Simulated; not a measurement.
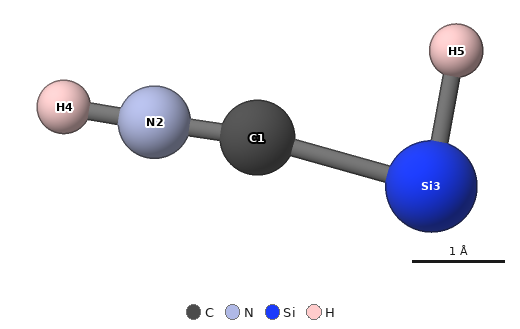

**Figure 1.** The input geometry (ball-and-stick view, seen on its broad side; atoms are numbered from 1 in the order of the input).

## Run report: CH$_{2}$NSi (charge +1), single-point calculation

CH$_{2}$NSi, charge +1, computed with RHF-CCSD(T), frozen core/def2-TZVPP.

The geometry is a minimum found at another level. The geometry comes from this level: PBE0-D4/def2-TZVP.

Input file
```yaml
crystal:
  periodic: [false, false, false]
  atoms:
    - {symbol: C, position_ang: [0.032917, -0.214275, 0.123250]}
    - {symbol: N, position_ang: [-0.760028, -1.037231, 0.187649]}
    - {symbol: Si, position_ang: [1.550926, 1.064487, 0.150352]}
    - {symbol: H, position_ang: [-1.471023, -1.751901, 0.233666]}
    - {symbol: H, position_ang: [0.647208, 1.938920, -0.694907]}
basis:
  gaussian: {orbitals: def2-TZVPP}
total_charge: 1
correlation: {method: ccsd_t}
```

Machine: 2 threads of Arm Neoverse V2, 23 GiB of memory available, shared host.

Launched with:
```bash
dft run in.yaml --threads 2 --pin off --events-out ev --progress --plain --max-ram 4352MiB
```

What the program printed
```
Functional definition: HF
  name "HF"
  cite "Fock, Z. Phys. 61, 126 (1930) doi:10.1007/BF01340294"
  parent pbe
  exchange = exact_x
  correlation = 0
791 factors; integrals over basis functions are off by at most 9.2e-4 eV
mean field evaluation 1: about -10392.1893 eV, gradient 4.8e1 eV
mean field evaluation 2: about -10392.1954 eV, gradient 4.8e1 eV
mean field evaluation 4: about -10398.0746 eV, gradient 6.1e0 eV
mean field evaluation 8: about -10398.2068 eV, gradient 4.1e-1 eV
mean field evaluation 16: about -10398.0686 eV, gradient 6.1e0 eV
mean field -10398.20862515 eV, -382.1271188154 hartree, gradient 8.6e-6 eV, S^2 0.000000; 0 other end points of the search recorded, 0 dependent functions left out; unrestricted orbitals would lower it
7 core orbitals not correlated: weight in the atoms' cores, before any rotation towards them, 1.000 or more for the frozen orbitals, at most 0.000 for the correlated occupied ones
reference -10398.20862515 eV, -382.1271188154 hartree; 7, 7 occupied and 118, 118 virtual orbitals, 791 factors
second order -11.45020225 eV of doubles, -0.00000000 eV of singles
cycle   1  -11.58072789 eV  change   -1.3e-1 eV  update   1.0e-1
cycle   2  -12.01501630 eV  change   -4.3e-1 eV  update   3.6e-2
cycle   3  -12.13525502 eV  change   -1.2e-1 eV  update   1.9e-2
cycle   4  -12.12720743 eV  change    8.0e-3 eV  update   5.2e-3
cycle   5  -12.13126994 eV  change   -4.1e-3 eV  update   2.2e-3
cycle   6  -12.13137236 eV  change   -1.0e-4 eV  update   6.7e-4
cycle   7  -12.13108774 eV  change    2.8e-4 eV  update   2.5e-4
cycle   8  -12.13109394 eV  change   -6.2e-6 eV  update   1.0e-4
cycle   9  -12.13109458 eV  change   -6.4e-7 eV  update   3.2e-5
cycle  10  -12.13106947 eV  change    2.5e-5 eV  update   1.1e-5
cycle  11  -12.13107668 eV  change   -7.2e-6 eV  update   4.4e-6
```

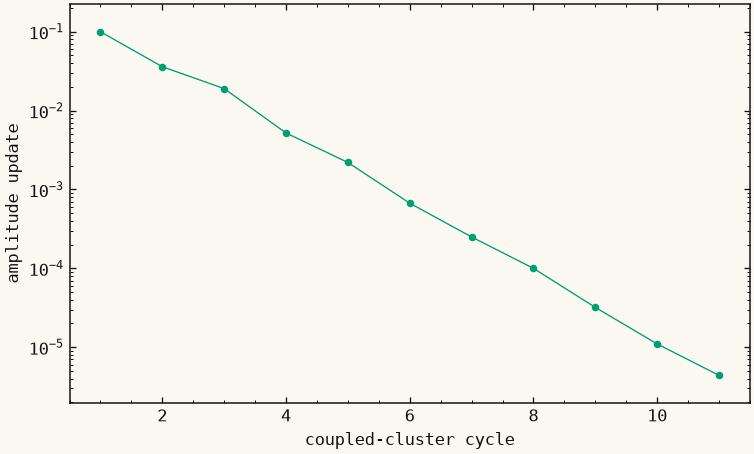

**Figure 2.** Convergence of the coupled-cluster equations: amplitude update against the coupled-cluster cycle. The residual falls at every step.

```
perturbative correction -0.58420335 eV, -0.0214690770 hartree
Total energy: -10410.92390518 eV, -382.5943967378 hartree
```

Summary

```tsv
quantity	value
outcome	converged
total energy	−10410.9239 eV
mean-field energy	−10398.2086 eV
CCSD correlation	−12.1311 eV
(T) correction	−0.5842 eV
T1 diagnostic	0.016
SCF solution under orbital rotations	stable within restricted orbitals
wall time	4.9 s (CPU time 9.5 s)
peak memory	0.63 GiB
```
